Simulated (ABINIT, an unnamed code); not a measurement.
# A GW chain in ABINIT: SnS2 (P-3m1)

Aim: the G0W0 gap of SnS2 (P-3m1) on PBE, step by step.

Calculated with ABINIT 10.8.3; PBE and many-body steps on it, plane waves.

**1. The structure**

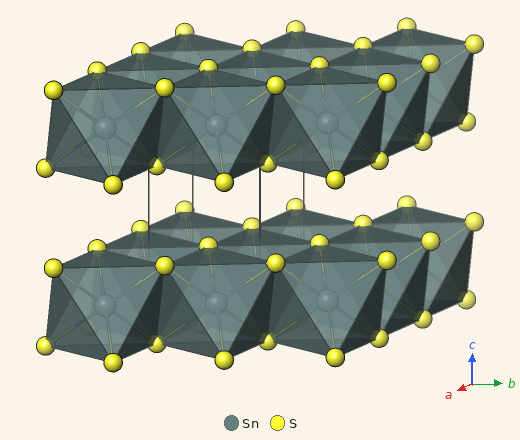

The cell as given, slightly off an axis (tin teal, sulfur yellow). 2×2×1 cells are drawn. Some periodic images of atoms are drawn too.

 The runs that relaxed it are not among those shown.

**2. Ground state**

This step: ABINIT 10.8.3; DFT, PBE, plane waves, norm-conserving pseudopotentials.

The ground-state density comes first.

Contents of run.abi:

```
acell 3*1.0 Angstrom
rprim 
  3.645599877581 0.000000028408 0.000000000000
  -1.822799963392 3.157182091815 0.000000000000
  0.000000000000 0.000000000000 5.893400000000
ntypat 2
znucl 50 16
natom 3
typat 1 2 2
xred 
  -0.000000000000 0.000000000000 0.000000000000
  0.333333333333 0.666666666667 0.252241545298
  0.666666666667 0.333333333333 0.747758454702
pp_dirpath "pseudos"
pseudos "Sn.upf, S.upf"
ecut 38
ngkpt 6 6 4
nshiftk 1
shiftk 0 0 0
kptopt 1
chksymbreak 0
nband 22
occopt 1
tolvrs 1e-10
nstep 60
prtwf 0
optforces 0
optstress 0
indata_prefix "in"
outdata_prefix "out"
tmpdata_prefix "tmp"
```

Command:

```bash
$ OMP_NUM_THREADS=1 mpirun -n 8 abinit run.abi > log
```

Numbers of over 12 decimals in the logs are rounded to 6 here.

What it wrote:

```text
.Version 10.8.3 of ABINIT. v10.8.2 released Aug 2026.

 Symmetries : space group P-3 m 1 (#164); Bravais hP (primitive hexag.)
================================================================================
 Values of the parameters that define the memory need of the present run
     intxc =       0    ionmov =       0      iscf =       7    lmnmax =       6
     lnmax =       6     mgfft =      64  mpssoang =       3    mqgrid =    3091
     natom =       3  nloc_mem =       1    nspden =       1   nspinor =       1
    nsppol =       1      nsym =      12    n1xccc =    2501    ntypat =       2
    occopt =       1   xclevel =       2
-    mband =          22        mffmem =           1         mkmem =           3
       mpw =        5155          nfft =      102400          nkpt =          24
================================================================================
  Rough estimation (10% accuracy) of disk space for files :
================================================================================

--------------------------------------------------------------------------------
------------- Echo of variables that govern the present computation ------------
--------------------------------------------------------------------------------
 -outvars: echo values of preprocessed input variables --------
            acell      1.8897261259E+00  1.8897261259E+00  1.8897261259E+00 Bohr

      chksymbreak           0
             ecut      3.80000000E+01 Hartree
-          fftalg         312

              ixc     -101130
              kpt      0.00000000E+00  0.00000000E+00  0.00000000E+00
                       1.66666667E-01  0.00000000E+00  0.00000000E+00
                       3.33333333E-01  0.00000000E+00  0.00000000E+00
                       5.00000000E-01  0.00000000E+00  0.00000000E+00
                       1.66666667E-01  1.66666667E-01  0.00000000E+00
                       3.33333333E-01  1.66666667E-01  0.00000000E+00
                       3.33333333E-01  3.33333333E-01  0.00000000E+00
                       0.00000000E+00  0.00000000E+00  2.50000000E-01
                       1.66666667E-01  0.00000000E+00  2.50000000E-01
   [... 13 further rows ...]
                       3.33333333E-01  1.66666667E-01  5.00000000E-01
                       3.33333333E-01  3.33333333E-01  5.00000000E-01
         kptrlatt        6    0    0      0    6    0      0    0    4
          kptrlen      4.13351120E+01
P           mkmem           3
            natom           3
            nband          22
            ngfft          40      40      64
             nkpt          24
            nstep          60
             nsym          12
           ntypat           2
              occ      2.000000  2.000000  2.000000  2.000000  2.000000  2.000000
                       2.000000  2.000000  2.000000  2.000000  2.000000  2.000000
                       2.000000  2.000000  2.000000  2.000000  2.000000  0.000000
                       0.000000  0.000000  0.000000  0.000000
        optforces           0
        optstress           0
            prtwf           0
            rprim      3.6455998776E+00  2.8408000000E-08  0.0000000000E+00
[...]
spgroup         164

           tolvrs      1.00000000E-10

             xred      0.0000000000E+00  0.0000000000E+00  0.0000000000E+00
[...]
znucl       50.00000   16.00000

================================================================================

 chkinp: Checking input parameters for consistency.

================================================================================
== DATASET  1 ==================================================================
-   mpi_nproc: 8, omp_nthreads: 1 (-1 if OMP is not activated)

--- !DatasetInfo
iteration_state: {dtset: 1, }
dimensions: {natom: 3, nkpt: 24, mband: 22, nsppol: 1, nspinor: 1, nspden: 1, mpw: 5155, }
cutoff_energies: {ecut:  38.0, pawecutdg:  -1.0, }
electrons: {nelect:   3.40000000E+01, charge:   0.00000000E+00, occopt:   1.00000000E+00, tsmear:   1.00000000E-02, }

 Real(R)+Recip(G) space primitive vectors, cartesian coordinates (Bohr,Bohr^-1):
 R(1)=  6.8891853  0.0000001  0.0000000  G(1)=  0.1451550  0.0838053  0.0000000
 R(2)= -3.4445927  5.9662095  0.0000000  G(2)= -0.0000000  0.1676106  0.0000000
 R(3)=  0.0000000  0.0000000 11.1369120  G(3)=  0.0000000  0.0000000  0.0897915
 Unit cell volume ucvol=  4.5775295E+02 bohr^3
 Angles (23,13,12)=  9.00000000E+01  9.00000000E+01  1.20000000E+02 degrees

 getcut: wavevector=  0.0000  0.0000  0.0000  ngfft=  40  40  64
         ecut(hartree)=     38.000   => boxcut(ratio)=   2.07090

--- Pseudopotential description ------------------------------------------------
- Sn Generated using ONCVPSP code by D. R. Hamann
- 50.00000  22.00000  171031                  znucl, zion, pspdat
12 -101130 2 -1 1628                          pspcod,pspxc,lmax,lloc,mmax
     nproj     2     2     2
  pspatm : epsatm=   27.31087254
         --- l  ekb(1:nproj) -->
[...]
pspatm: atomic psp has been read  and splines computed

- S Generated using ONCVPSP code by D. R. Hamann
- 16.00000   6.00000  220131                  znucl, zion, pspdat
12 -101130 2 -1 1148                          pspcod,pspxc,lmax,lloc,mmax
     nproj     2     2     2
  pspatm : epsatm=    9.04179067
         --- l  ekb(1:nproj) -->
[...]
pspatm: atomic psp has been read  and splines computed

   1.54341143E+03                                ecore*ucvol(ha*bohr**3)
--------------------------------------------------------------------------------

_setup2: Arith. and geom. avg. npw (full set) are    5122.229    5122.215

================================================================================

--- !BeginCycle
iteration_state: {dtset: 1, }
solver: {iscf: 7, nstep: 60, nline: 4, wfoptalg: 0, }
tolerances: {tolvrs: 1.00E-10, }

     iter   Etot(hartree)      deltaE(h)  residm     vres2
 ETOT  1  -243.03367148887    -2.430E+02 4.553E-01 2.720E+02
 ETOT  2  -243.60349587741    -5.698E-01 3.481E-02 4.201E+01
 ETOT  3  -243.60903402199    -5.538E-03 3.492E-03 1.025E+00
 ETOT  4  -243.60908801320    -5.399E-05 1.258E-03 1.699E-01
 ETOT  5  -243.60910493004    -1.692E-05 3.111E-03 3.106E-02
 ETOT  6  -243.60911381988    -8.890E-06 2.675E-04 4.745E-03
 ETOT  7  -243.60911404376    -2.239E-07 4.556E-04 1.065E-04
 ETOT  8  -243.60911404805    -4.284E-09 7.664E-05 2.414E-05
 ETOT  9  -243.60911404961    -1.561E-09 5.246E-05 1.370E-07
 ETOT 10  -243.60911404961    -7.475E-12 2.430E-05 3.034E-09
 ETOT 11  -243.60911404963    -1.475E-11 1.167E-05 8.083E-11

 At SCF step   11       vres2   =  8.08E-11 < tolvrs=  1.00E-10 =>converged.

--- !ResultsGS
iteration_state: {dtset: 1, }
comment   : Summary of ground state results
lattice_vectors:
- [  6.8891853,   0.0000001,   0.0000000, ]
- [ -3.4445927,   5.9662095,   0.0000000, ]
- [  0.0000000,   0.0000000,  11.1369120, ]
lattice_lengths: [   6.88919,    6.88919,   11.13691, ]
lattice_angles: [ 90.000,  90.000, 120.000, ] # degrees, (23, 13, 12)
lattice_volume:   4.5775295E+02
convergence: {deltae: -1.475E-11, res2:  8.083E-11, residm:  1.167E-05, diffor:  0.000E+00, }
etotal    :  -2.43609114E+02
entropy   :   0.00000000E+00
fermie    :   1.74424017E-01
cartesian_stress_tensor: null
pressure_GPa: null
xred      :
- [  0.0000E+00,   0.0000E+00,   0.0000E+00, Sn]
- [  3.3333E-01,   6.6667E-01,   2.5224E-01,  S]
- [  6.6667E-01,   3.3333E-01,   7.4776E-01,  S]
cartesian_forces: null
force_length_stats: {min: null, max: null, mean: null, }

 Integrated electronic density in atomic spheres:
 ------------------------------------------------
 Atom  Sphere_radius  Integrated_density
[...]
2        2.00000          3.87993762
    3        2.00000          3.87993762
================================================================================

 ----iterations are completed or convergence reached----

 Mean square residual over all n,k,spin=   69.469E-09; max=  11.668E-06
 reduced coordinates (array xred) for    3 atoms
       0.000000000000      0.000000000000      0.000000000000
       0.333333333333      0.666666666667      0.252241545298
       0.666666666667      0.333333333333      0.747758454702
 rms dE/dt=  0.0000E+00; max dE/dt=  0.0000E+00; dE/dt below (all hartree)
    1       0.000000000000      0.000000000000      0.000000000000
    2       0.000000000000      0.000000000000      0.000000000000
    3       0.000000000000      0.000000000000      0.000000000000

 cartesian coordinates (angstrom) at end:
    1      0.000000     0.000000     0.000000
    2     -1.6401e-08     2.104788     1.486560
    3      1.822800     1.052394     4.406840
 length scales=  1.889726125908  1.889726125908  1.889726125908 bohr
              =  1.000000000000  1.000000000000  1.000000000000 angstroms
 prteigrs : about to open file out_EIG
 Fermi (or HOMO) energy (hartree) =   0.17442   Average Vxc (hartree)=  -0.36157
 Eigenvalues (hartree) for nkpt=  24  k points:
 kpt#   1, nband= 22, wtk=  0.00694, kpt=  0.0000  0.0000  0.0000 (reduced coord)
  -4.56547   -2.94014   -2.94014   -2.93984   -0.59583   -0.59583   -0.59423   -0.59325
  -0.59325   -0.33108   -0.25664   -0.03453    0.15320    0.15320    0.16252    0.16252
   0.17442    0.24517    0.31108    0.37548    0.37548    0.50057
 prteigrs : prtvol=0 or 1, do not print more k-points.

--- !EnergyTerms
iteration_state     : {dtset: 1, }
comment             : Components of total free energy in Hartree
kinetic             :  8.49253377837942E+01
hartree             :  1.00301150375004E+02
xc                  : -3.33328615258505E+01
Ewald energy        : -1.11571466019950E+02
psp_core            :  3.37171267250915E+00
local_psp           : -2.84224220914264E+02
non_local_psp       : -3.07876642087242E+00
total_energy        : -2.43609114049629E+02
total_energy_eV     : -6.62894169544569E+03
band_energy         : -3.28252813623639E+01

== END DATASET(S) ==============================================================
================================================================================

 -outvars: echo values of variables after computation  --------
           etotal     -2.4360911405E+02
            nband          22
             nkpt          24
          spgroup         164
 [... the other variables as echoed above ...]

 Calculation completed.
```

It took 9.9 s on 8 MPI ranks of AMD EPYC 9R45, shared host; peak memory 0.73 GiB; 77 s of CPU time.

This step gave:

* total energy: -6628.9417 eV
* gap: 1.448 eV
* k of the valence top: 0, 0, 0
* k of the conduction bottom: 0.5, 0, 0.25
* least direct gap: 1.892 eV

The gap is indirect, with the least direct gap 0.44 eV higher.

(Continued in part 2 of 3.)

[Paths, hosts, dates, memory and timing lines, banners, echoed tables and standing remarks are left out of the program output.]

[Logs are printed without paths, hosts, clocks, repeated set-up lines and the standing remarks that a program may print on its own settings, such as how far it seeks lower states.]

[Runs of the session that timed out or met a known fault of the program may be left out.]

[Hosts, paths, dates, database ids (printed as entryN), source tags and the programs' standing remarks are cut or masked in the printed files.]

[G0W0 gaps are taken among the corrected bands and points alone; a level outside them can change the order at an edge.]

[Where the unnamed code stands beside ABINIT at settings called matched, ABINIT's density can come from a denser mesh and the files from another edition; pairs whose starting gaps differed by over 0.03 eV were left out, so agreement reads better than it is.]
